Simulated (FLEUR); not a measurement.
## A series of single points on NbRu

System: NbRu (2 atoms in the cell).
Method: Kohn-Sham DFT of a periodic cell, BH, all-electron, no spin polarisation (FLEUR MaX-R8.1 (later development tree)).

The 5 runs differ only in the geometry, by an even scaling of the cell at fixed fractional positions. The structure derives from an entry of the Crystallography Open Database.

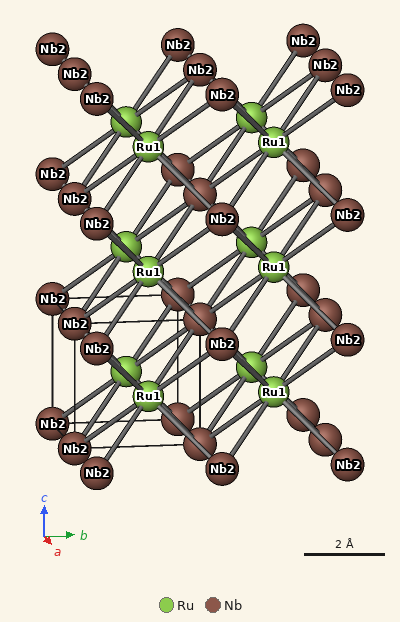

Figure 1. The structure of run 3 (ball-and-stick view of the cell of the calculation, repeated 2 × 2 × 3, seen slightly off an axis; atoms are numbered from 1 in the order of the input).

## Input of run 3
```
<?xml version="1.0" encoding="UTF-8" standalone="no"?>
<fleurInput fleurInputVersion="0.39">
   <comment>
      NbRu                                                                                                
   </comment>
   <calculationSetup>
      <cutoffs Kmax="4.0" Gmax="20.0" GmaxXC="20.0" numbands="0"/>
      <scfLoop itmax="60" minDistance="0.00001" maxIterBroyd="15" imix="Anderson" alpha="0.05" precondParam="0.0" spinf="2.0" sdNocoIR="T"/>
      <coreElectrons ctail="T" frcor="F" kcrel="0" coretail_lmax="0"/>
      <xcFunctional name="bh" relativisticCorrections="F"/>
      <magnetism jspins="1"/>
      <soc l_soc="F" theta="0.0" phi="0.0" spav="F"/>
      <expertModes spex="0" secvar="F"/>
      <geometryOptimization l_f="F" forcealpha="1.0" forcemix="BFGS" epsdisp="0.00001" epsforce="0.00001"/>
      <ldaU l_linMix="F" mixParam="0.05" spinf="1.0"/>
   </calculationSetup>
   <cell>
      <bzIntegration valenceElectrons="29.0" mode="hist" fermiSmearingEnergy="0.00183747">
         <kPointListSelection listName="default-1"/>
         <!-- k-points included here -->
         <xi:include xmlns:xi="http://www.w3.org/2001/XInclude" href="kpts.xml"> </xi:include>
      </bzIntegration>
      <!-- symmetry operations included here -->
      <xi:include xmlns:xi="http://www.w3.org/2001/XInclude" href="sym.xml"> </xi:include>
      <bulkLattice scale="1.0000000000">
         <bravaisMatrix>
            <row-1>    6.0168879807264002     0.0000000000000000     0.0000000000000000</row-1>
            <row-2>    0.0000000000000000     6.0168879807264002     0.0000000000000000</row-2>
            <row-3>    0.0000000000000000     0.0000000000000000     6.0168879807264002</row-3>
         </bravaisMatrix>
      </bulkLattice>
   </cell>
   <atomSpecies>
      <species name="Ruthenium (Ru)" element="Ru" atomicNumber="44">
         <mtSphere radius="2.34" gridPoints="797" logIncrement="0.016"/>
         <atomicCutoffs lmax="7" lnonsphr="5"/>
         <electronConfig flipSpins="F">
            <coreConfig>(1s1/2) (2s1/2) (2p1/2) (2p3/2) (3s1/2) (3p1/2) (3p3/2) (3d3/2) (3d5/2)</coreConfig>
            <valenceConfig>(4s1/2) (4p1/2) (4p3/2) (5s1/2) (4d3/2) (4d5/2)</valenceConfig>
            <stateOccupation state="(5s1/2)" spinUp="0.500000" spinDown="0.500000"/>
            <stateOccupation state="(4d3/2)" spinUp="1.400000" spinDown="1.400000"/>
            <stateOccupation state="(4d5/2)" spinUp="2.100000" spinDown="2.100000"/>
         </electronConfig>
         <energyParameters s="5" p="5" d="4" f="4"/>
         <lo type="SCLO" l="0" n="4" eDeriv="0"/>
         <lo type="SCLO" l="1" n="4" eDeriv="0"/>
         <lo type="SCLO" l="1" n="4" eDeriv="1"/>
         <lo type="SCLO" l="2" n="4" eDeriv="2"/>
         <lo type="SCLO" l="3" n="4" eDeriv="2"/>
      </species>
      <species name="Niobium (Nb)" element="Nb" atomicNumber="41">
         <mtSphere radius="2.34" gridPoints="797" logIncrement="0.016"/>
         <atomicCutoffs lmax="7" lnonsphr="5"/>
         <electronConfig flipSpins="F">
            <coreConfig>(1s1/2) (2s1/2) (2p1/2) (2p3/2) (3s1/2) (3p1/2) (3p3/2) (3d3/2) (3d5/2)</coreConfig>
            <valenceConfig>(4s1/2) (4p1/2) (4p3/2) (5s1/2) (4d3/2) (4d5/2)</valenceConfig>
            <stateOccupation state="(5s1/2)" spinUp="0.500000" spinDown="0.500000"/>
            <stateOccupation state="(4d3/2)" spinUp="0.800000" spinDown="0.800000"/>
            <stateOccupation state="(4d5/2)" spinUp="1.200000" spinDown="1.200000"/>
         </electronConfig>
         <energyParameters s="5" p="5" d="4" f="4"/>
         <lo type="SCLO" l="0" n="4" eDeriv="0"/>
         <lo type="SCLO" l="1" n="4" eDeriv="0"/>
         <lo type="SCLO" l="1" n="4" eDeriv="1"/>
         <lo type="SCLO" l="2" n="4" eDeriv="2"/>
         <lo type="SCLO" l="3" n="4" eDeriv="2"/>
      </species>
   </atomSpecies>
   <atomGroups>
      <atomGroup species="Ruthenium (Ru)">
         <relPos label="                   1">1.000/2.000 1.000/2.000 1.000/2.000</relPos>
         <force calculate="T" relaxXYZ="TTT"/>
      </atomGroup>
      <atomGroup species="Niobium (Nb)">
         <relPos label="                   2">.0000000000 .0000000000 .0000000000</relPos>
         <force calculate="T" relaxXYZ="TTT"/>
      </atomGroup>
   </atomGroups>
   <output dos="F" band="F" slice="F">
      <checks vchk="F" cdinf="F"/>
      <bandDOS minEnergy="-.5*Htr" maxEnergy="0.5*Htr" sigma="0.015" storeEVData="T"/>
      <vacuumDOS vacdos="F" integ="F" star="F" nstars="0" locx1="0.0" locy1="0.0" locx2="0.0" locy2="0.0" nstm="0" tworkf="0.0"/>
      <unfoldingBand unfoldBand="F" supercellX="1" supercellY="1" supercellZ="1"/>
      <plotting iplot="0" polar="F">
         <plot TwoD="T" vec1="  1.0  0.0  0.0" vec2="  0.0  1.0  0.0" vec3="  0.0  0.0  1.0" zero="  0.0  0.0  0.0" file="plot"/>
      </plotting>
      <chargeDensitySlicing numkpt="0" minEigenval="0.0" maxEigenval="0.0" nnne="0" pallst="F"/>
      <specialOutput eonly="F"/>
      <moessbauerParams electricFieldGradient="T" isomerShift="T" coreHyperfine="T" valenceHyperfine="T"/>
      <magneticCircularDichroism mcd="F" energyLo="-10.0" energyUp="0.0"/>
   </output>
  <!-- We include the file relax.xml here to enable relaxations (see documentation) -->
  <xi:include xmlns:xi="http://www.w3.org/2001/XInclude" href="relax.xml"> <xi:fallback/> </xi:include>
</fleurInput>
```

Command:
```bash
inpgen -f crystal.txt -profile fast; fleur_MPI
```

Lattice vectors (Å) and fractional positions of run 3:
```
   3.184000    0.000000    0.000000
   0.000000    3.184000    0.000000
   0.000000    0.000000    3.184000
Ru  0.500000  0.500000  0.500000
Nb  0.000000  0.000000  0.000000
```

Run 4 has the same physical settings and fractional positions; its lattice vectors (Å) are:
```
   3.225900    0.000000    0.000000
   0.000000    3.225900    0.000000
   0.000000    0.000000    3.225900
```

## Results, with one run withheld

```tsv
run	volume per atom (Å³)	free energy per atom, from the lowest run given (meV)
1	15.171	0.00
2	15.494	6.73
3	16.139	49.28
4	16.785	?
5	17.108	172.78
```

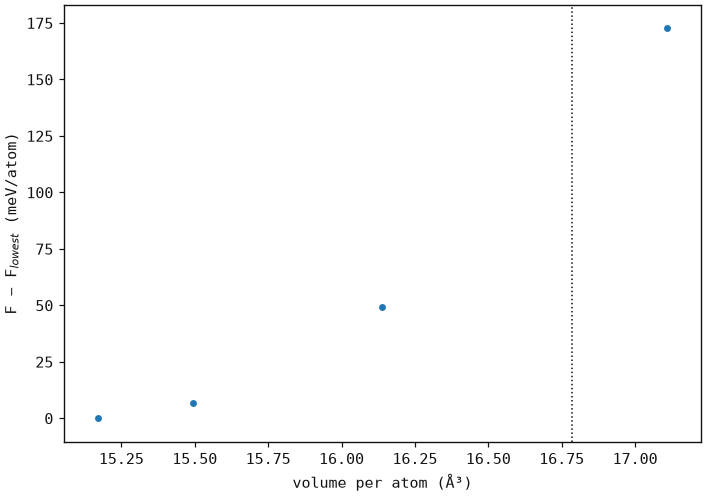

Figure 2. Free energy per atom of the runs given; the dotted line marks run 4.

What should run 4 give?

A quadratic polynomial in V^(−2/3) (the Birch–Murnaghan form), fitted to the 4 runs given, misses them by at most 0.03 meV per atom. With x = V^(−2/3) − 0.15782 Å⁻², it reads F = 33.103 − 11809 x + 1.0514e+06 x² (meV per atom). At run 4 it gives 124.75 meV per atom, and the run itself gives 125.00. The fit has no minimum inside this range.

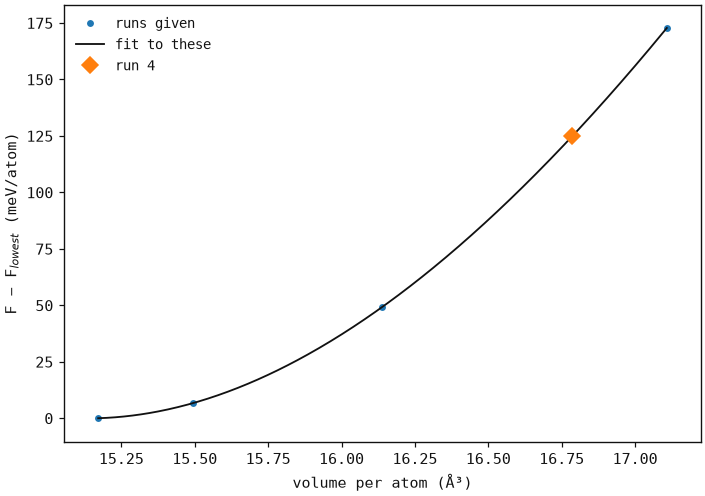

Figure 3. The fit and the withheld run.

## Output (run 4)
```
Welcome to FLEUR        (www.flapw.de)
      MaX-Release 8.1          (www.max-centre.eu)

 ========== k-point set info ==========
 Selected k-point list: default-1
 k-point list type: mesh
 8 x 8 x 8
 Number of k points: 35

 ------------Calculation Setup---------------------------
 Number of MPI-tasks      :            1
 Number of PE/node        :            1
 Number of OMP-threads    :            1
 Most efficient MPI parallelization for:
           1           5           7          35
 Additional eigenvalue parallelization possible
 Number of basis functions:          350
 Approximate size of matrices (H+S) per k-point:         0.002 GB
 --------------------------------------------------------

 Iteration:     1   Distance:      15.23191785 me/bohr^3

 Iteration:     2   Distance:      14.02618499 me/bohr^3

 Iteration:     3   Distance:       9.86569449 me/bohr^3

 Iteration:     4   Distance:       5.15406608 me/bohr^3

 Iteration:     5   Distance:       9.03784681 me/bohr^3

 Iteration:     6   Distance:       1.58489718 me/bohr^3

 Iteration:     7   Distance:       1.29407430 me/bohr^3

 Iteration:     8   Distance:       1.17178642 me/bohr^3

 Iteration:     9   Distance:       0.19357624 me/bohr^3

 Iteration:    10   Distance:       0.06701079 me/bohr^3

 Iteration:    11   Distance:       0.02520490 me/bohr^3

 Iteration:    12   Distance:       0.00215614 me/bohr^3

 Iteration:    13   Distance:       0.00137437 me/bohr^3

 Iteration:    14   Distance:       0.00026508 me/bohr^3

 Iteration:    15   Distance:       0.00019625 me/bohr^3

 Iteration:    16   Distance:       0.00012198 me/bohr^3

 Iteration:    17   Distance:       0.00009040 me/bohr^3

 Iteration:    18   Distance:       0.00002878 me/bohr^3

 Iteration:    19   Distance:       0.00000403 me/bohr^3

 ********************************************************************
 Run finished successfully
 Stop message:
   all done
 ********************************************************************
```

Timing: 5 timed runs behind this (BH equation of state; inputs of 2 atoms) took 23 to 26 s of wall time each (median 24 s), on one thread of Arm Neoverse V1. The hosts were shared with other jobs.
